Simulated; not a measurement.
# AsH3: geometry relaxation

AsH3, computed with RKS PBE0-D4/def2-TZVP.

Figures and captions count atoms from 1; the log counts them from 0 in places.

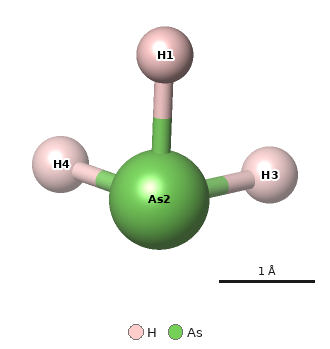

The starting structure (ball-and-stick view, seen at a tilt; atoms are numbered from 1 in the order of the input).

Key numbers

```json
{"quantity": "outcome", "value": "converged"}
{"quantity": "total energy", "value": "−60882.3711 eV"}
{"quantity": "mean-field energy", "value": "−60882.3440 eV"}
{"quantity": "dispersion energy", "value": "−0.0271 eV"}
{"quantity": "SCF solution under orbital rotations", "value": "stable"}
{"quantity": "largest force (length of the vector) at the end", "value": "under 0.001 eV/Å"}
{"quantity": "dipole moment", "value": "0.34 D"}
{"quantity": "hardware", "value": "4 threads of Intel Xeon @ 2.50GHz, 180 GiB of memory available, shared host"}
{"quantity": "wall time", "value": "5 s (CPU time 14 s)"}
{"quantity": "peak memory", "value": "0.56 GiB"}
```

Input file
```yaml
crystal:
  periodic: [false, false, false]
  atoms:
    - {symbol: H, position_ang: [-0.454380, 0.073055, 0.896220]}
    - {symbol: As, position_ang: [-1.338914, -0.607044, 1.998750]}
    - {symbol: H, position_ang: [-2.149236, 0.679557, 2.048206]}
    - {symbol: H, position_ang: [-0.333134, -0.102522, 3.022537]}
basis:
  gaussian: {orbitals: def2-TZVP}
hamiltonian: {xc: pbe0, dispersion: d4}
relax: {f_tol: 0.005, max_steps: 200}
```

Launched with:
```bash
dft run in.yaml --threads 4 --pin off --events-out ev --progress --plain --max-ram 9574MiB
```

The program's output
```
Functional definition: PBE0
  name "PBE0"
  cite "Adamo & Barone, J. Chem. Phys. 110, 6158 (1999) doi:10.1063/1.478522"
  cite "Perdew, Burke & Ernzerhof, Phys. Rev. Lett. 77, 3865 (1996) doi:10.1103/PhysRevLett.77.3865"
  parent pbe
  parameter a = 0.25
  parameter kappa = 0.804
  parameter beta = 0.06672455060314922
  exchange = (1 - a)*pbe_x(kappa = kappa, mu = beta*pi^2/3) + a*exact_x
  correlation = pbe_c(beta = beta)
555 factors; their error is unknown
mean field evaluation 1: about -60881.8444 eV, gradient 1.1e1 eV
mean field evaluation 2: about -60882.0000 eV, gradient 6.5e0 eV
mean field evaluation 4: about -60882.0541 eV, gradient 3.1e-1 eV
mean field evaluation 8: about -60882.3027 eV, gradient 1.0e-2 eV
mean field -60882.30272753 eV, -2237.3833577298 hartree, gradient 3.6e-5 eV, S^2 0.000000; 0 other end points of the search recorded, 0 dependent functions left out
the calculation of the forces begins
reference -60882.30274872 eV, -2237.3833585084 hartree; 18, 18 occupied and 48, 48 virtual orbitals, 555 factors
relax step   1: F+E_penalty+E_count = -60882.32985546 eV  Δ(F+E_penalty+E_count) = +0.000e0 eV  max|allowed force component| = 7.143e-1 eV/Å  Δτ_max = 0.0000 Å  (21 SCF iters, accepted)
these checks for a lower state are left out or cut short: starts, cluster_reference, orbital_swaps, neighbouring_geometries, increment
555 factors; their error is unknown
mean field evaluation 16: about -60882.3273 eV, gradient 3.9e-1 eV
mean field -60882.32740717 eV, -2237.3842646897 hartree, gradient 8.7e-6 eV, S^2 0.000000; 0 other end points of the search recorded, 0 dependent functions left out
the calculation of the forces begins
reference -60882.32742809 eV, -2237.3842654585 hartree; 18, 18 occupied and 48, 48 virtual orbitals, 555 factors
relax step   2: F+E_penalty+E_count = -60882.35445195 eV  Δ(F+E_penalty+E_count) = -2.460e-2 eV  max|allowed force component| = 2.622e-1 eV/Å  Δτ_max = 0.0932 Å  (26 SCF iters, accepted)
these checks for a lower state are left out or cut short: starts, cluster_reference, orbital_swaps, neighbouring_geometries, increment
555 factors; their error is unknown
mean field -60882.33488041 eV, -2237.3845393265 hartree, gradient 7.7e-6 eV, S^2 0.000000; 0 other end points of the search recorded, 0 dependent functions left out
the calculation of the forces begins
reference -60882.33490123 eV, -2237.3845400916 hartree; 18, 18 occupied and 48, 48 virtual orbitals, 555 factors
relax step   3: F+E_penalty+E_count = -60882.36196586 eV  Δ(F+E_penalty+E_count) = -7.514e-3 eV  max|allowed force component| = 5.007e-1 eV/Å  Δτ_max = 0.0675 Å  (26 SCF iters, accepted)
these checks for a lower state are left out or cut short: starts, cluster_reference, orbital_swaps, neighbouring_geometries, increment
555 factors; their error is unknown
mean field evaluation 32: about -60882.3439 eV, gradient 1.4e-3 eV
mean field -60882.34392179 eV, -2237.3848715910 hartree, gradient 7.5e-6 eV, S^2 0.000000; 0 other end points of the search recorded, 0 dependent functions left out
the calculation of the forces begins
reference -60882.34394274 eV, -2237.3848723609 hartree; 18, 18 occupied and 48, 48 virtual orbitals, 555 factors
relax step   4: F+E_penalty+E_count = -60882.37100064 eV  Δ(F+E_penalty+E_count) = -9.035e-3 eV  max|allowed force component| = 4.426e-2 eV/Å  Δτ_max = 0.0162 Å  (27 SCF iters, accepted)
these checks for a lower state are left out or cut short: starts, cluster_reference, orbital_swaps, neighbouring_geometries, increment
555 factors; their error is unknown
mean field -60882.34391884 eV, -2237.3848714826 hartree, gradient 7.9e-6 eV, S^2 0.000000; 0 other end points of the search recorded, 0 dependent functions left out
the calculation of the forces begins
reference -60882.34393980 eV, -2237.3848722529 hartree; 18, 18 occupied and 48, 48 virtual orbitals, 555 factors
relax step   5: F+E_penalty+E_count = -60882.37100144 eV  Δ(F+E_penalty+E_count) = -7.935e-7 eV  max|allowed force component| = 4.592e-2 eV/Å  Δτ_max = 0.0038 Å  (28 SCF iters, accepted)
these checks for a lower state are left out or cut short: starts, cluster_reference, orbital_swaps, neighbouring_geometries, increment
555 factors; their error is unknown
mean field -60882.34397910 eV, -2237.3848736972 hartree, gradient 7.8e-6 eV, S^2 0.000000; 0 other end points of the search recorded, 0 dependent functions left out
the calculation of the forces begins
reference -60882.34400006 eV, -2237.3848744672 hartree; 18, 18 occupied and 48, 48 virtual orbitals, 555 factors
relax step   6: F+E_penalty+E_count = -60882.37106037 eV  Δ(F+E_penalty+E_count) = -5.893e-5 eV  max|allowed force component| = 2.294e-4 eV/Å  Δτ_max = 0.0017 Å  (28 SCF iters, accepted)
555 factors; their error is unknown
mean field evaluation 64: about -60882.3440 eV, gradient 5.4e-4 eV
```

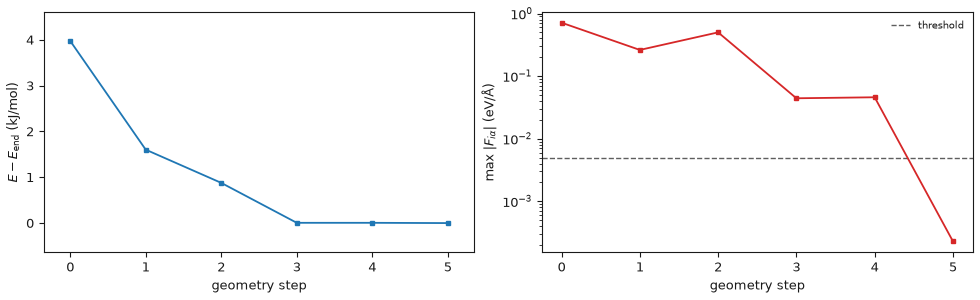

Progress of the relaxation, step by step (the first geometry is step 0 here and step 1 in the log).

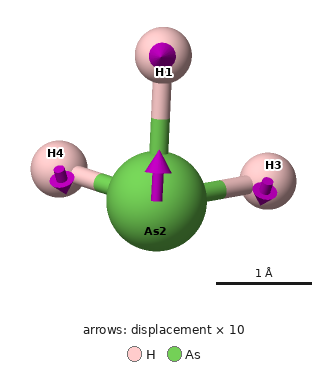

The starting structure with the displacements as pink arrows, magnified 10 times (ball-and-stick view, seen at a tilt). The two geometries are laid on each other by the best rigid fit. The atom that moves furthest after the best rigid fit is As2 (0.055 Å). Largest moves by element: As 0.055 Å, H 0.043 Å. Among the contacts that change: H1–As2 1.569 → 1.522 Å. Among the angles that change: H1–As2–H3 87.5° → 92.0°. Over 5 geometry steps the energy falls by 3.98 kJ/mol. The largest force component goes from 0.71 to 0.00023 eV/Å. (Atoms are counted from 1 in the order of the input.)

```
mean field -60882.34397910 eV, -2237.3848736972 hartree, gradient 7.8e-6 eV, S^2 0.000000; 1 other end points of the search recorded, 0 dependent functions left out
the calculation of the forces begins
reference -60882.34400006 eV, -2237.3848744672 hartree; 18, 18 occupied and 48, 48 virtual orbitals, 555 factors
Total energy: -60882.37108132 eV, -2237.3858696853 hartree
Atom 0 at    -0.453286     0.040514     0.867932 Å, force    -0.000140    -0.000039     0.000229 eV/Å
Atom 1 at    -1.307969    -0.577601     1.964736 Å, force     0.000073    -0.000063    -0.000187 eV/Å
Atom 2 at    -2.158903     0.678378     2.082712 Å, force     0.000136     0.000007     0.000033 eV/Å
Atom 3 at    -0.355506    -0.098246     3.050333 Å, force    -0.000069     0.000095    -0.000076 eV/Å
Dipole moment:     0.026748     0.065840     0.002992 e Å
```

Trajectory as extended XYZ (Å, eV, eV/Å), 6 frames, from step=1 to step=6
```
4
Properties=species:S:1:pos:R:3:forces:R:3 step=1 energy=-60882.32986
H    -0.4544    0.0731    0.8962   -0.4112  -0.5213   0.3473
As   -1.3389   -0.6070    1.9988    0.6156   0.5405  -0.7143
H    -2.1492    0.6796    2.0482   -0.0886  -0.0156   0.1905
H    -0.3331   -0.1025    3.0225   -0.1159  -0.0036   0.1765
4
Properties=species:S:1:pos:R:3:forces:R:3 step=2 energy=-60882.35445
H    -0.4369    0.0205    0.8212   -0.0996   0.0947   0.2622
As   -1.2936   -0.5650    1.9480   -0.0599   0.0297   0.1352
H    -2.1666    0.6788    2.1185    0.1109  -0.0757  -0.1818
H    -0.3786   -0.0913    3.0780    0.0485  -0.0487  -0.2157
4
Properties=species:S:1:pos:R:3:forces:R:3 step=3 energy=-60882.36197
H    -0.4607    0.0400    0.8813    0.1942   0.1305  -0.2573
As   -1.3048   -0.5696    1.9654   -0.2061  -0.5007  -0.0178
H    -2.1474    0.6706    2.0807   -0.1939   0.2712   0.0303
H    -0.3627   -0.0980    3.0383    0.2058   0.0990   0.2448
4
Properties=species:S:1:pos:R:3:forces:R:3 step=4 energy=-60882.37100
H    -0.4531    0.0398    0.8670    0.0053   0.0103  -0.0017
As   -1.3072   -0.5756    1.9649   -0.0136  -0.0443  -0.0102
H    -2.1596    0.6778    2.0830   -0.0054   0.0211   0.0008
H    -0.3558   -0.0990    3.0508    0.0137   0.0129   0.0110
4
Properties=species:S:1:pos:R:3:forces:R:3 step=5 energy=-60882.37100
H    -0.4530    0.0410    0.8678   -0.0132  -0.0128   0.0142
As   -1.3086   -0.5792    1.9646    0.0184   0.0459   0.0027
H    -2.1588    0.6790    2.0828    0.0093  -0.0217  -0.0020
H    -0.3553   -0.0977    3.0505   -0.0145  -0.0114  -0.0149
4
Properties=species:S:1:pos:R:3:forces:R:3 step=6 energy=-60882.37106
H    -0.4533    0.0405    0.8679   -0.0001   0.0000   0.0002
As   -1.3080   -0.5776    1.9647    0.0001  -0.0001  -0.0002
H    -2.1589    0.6784    2.0827    0.0001   0.0000   0.0000
H    -0.3555   -0.0982    3.0503   -0.0001   0.0001  -0.0001
```

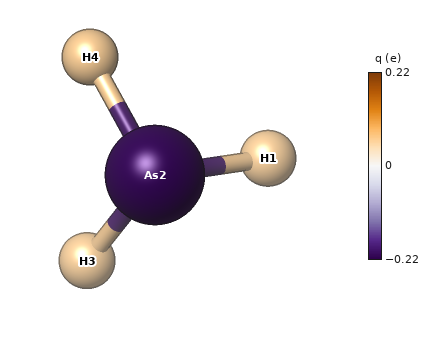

Mulliken charges, as the colour of each atom (ball-and-stick view, seen at a tilt; atoms are numbered from 1 in the order of the input; Mulliken charges depend strongly on the basis). By element: H +0.07 and As −0.21 e.
